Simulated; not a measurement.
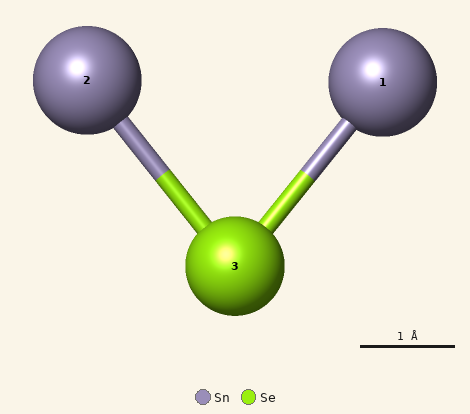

*The structure (ball-and-stick view, seen on its broad side; atoms are numbered from 1 in the order of the input). Sticks mark near contacts.*

Sn2Se: single-point calculation

System: Sn2Se, multiplicity 3.
Method: UKS PBE-D4/def2-TZVP.

The geometry comes from this level: r2SCAN-D4/def2-TZVP.

**The input**
```yaml
crystal:
  periodic: [false, false, false]
  atoms:
    - {symbol: Sn, position_ang: [-0.135676, -1.666677, -0.390638]}
    - {symbol: Sn, position_ang: [0.416416, 1.415581, -0.878377]}
    - {symbol: Se, position_ang: [-0.280740, 0.251096, 1.269015]}
basis:
  gaussian: {orbitals: def2-TZVP, initial_orbitals: start.molden}
magnetization: {spin_polarized: true, initial_magnetization: 2}
hamiltonian: {xc: pbe, dispersion: d4}
scf: {omitted_lower_state_checks: [starts]}
output: {orbitals: {seedname: orbitals}}
```

Hardware: 4 threads of Arm Neoverse V2, 23 GiB of memory available, shared host.

Launch command:
```bash
dft run in.yaml --threads 4 --pin off --events-out ev --progress --plain --max-ram 3916MiB
```

**The program's output**
```
Functional definition: PBE
  name "PBE"
  cite "Perdew, Burke & Ernzerhof, Phys. Rev. Lett. 77, 3865 (1996) doi:10.1103/PhysRevLett.77.3865"
  parent pbe
  parameter kappa = 0.804
  parameter beta = 0.06672455060314922
  exchange = pbe_x(kappa = kappa, mu = beta*pi^2/3)
  correlation = pbe_c(beta = beta)
these checks for a lower state are left out or cut short: starts
1163 factors; their error is unknown
mean field evaluation 1: about -77004.5206 eV, gradient 6.6e0 eV
mean field evaluation 2: about -77004.6149 eV, gradient 1.3e-1 eV
mean field evaluation 4: about -77004.5830 eV, gradient 8.5e-4 eV
mean field evaluation 8: about -77004.5830 eV, gradient 2.6e-5 eV
mean field -77004.58302157 eV, -2829.8662304617 hartree, gradient 3.2e-5 eV, S^2 2.003093; 0 other end points of the search recorded, 0 dependent functions left out
reference -77004.58305885 eV, -2829.8662318317 hartree; 40, 38 occupied and 108, 110 virtual orbitals, 1163 factors
Total energy: -77004.74015015 eV, -2829.8720048304 hartree
Checks for a lower state left out: starts
```

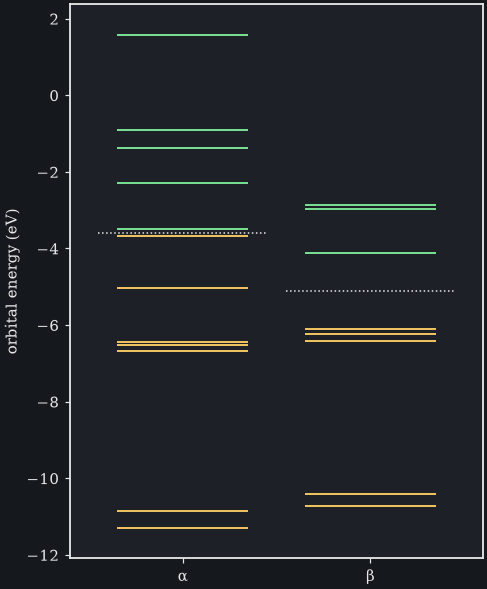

*Orbital energies near the frontier for α and β spins; the dotted line parts filled from empty levels, and levels within 0.02 eV of each other stand side by side.*

α: highest filled −3.68 eV, lowest empty −3.49 eV, 0.19 eV apart; β: highest filled −6.11 eV, lowest empty −4.12 eV, 1.99 eV apart.

**Summary**

```json
{"quantity": "outcome", "value": "converged"}
{"quantity": "total energy", "value": "−77004.7402 eV"}
{"quantity": "mean-field energy", "value": "−77004.5831 eV"}
{"quantity": "dispersion energy", "value": "−0.1571 eV"}
{"quantity": "⟨S²⟩", "value": "2.003"}
{"quantity": "SCF solution under orbital rotations", "value": "stable"}
{"quantity": "HOMO (either spin)", "value": "−3.68 eV"}
{"quantity": "LUMO (either spin)", "value": "−4.12 eV"}
{"quantity": "wall time", "value": "2.5 s (CPU time 8.9 s)"}
{"quantity": "peak memory", "value": "0.33 GiB"}
```
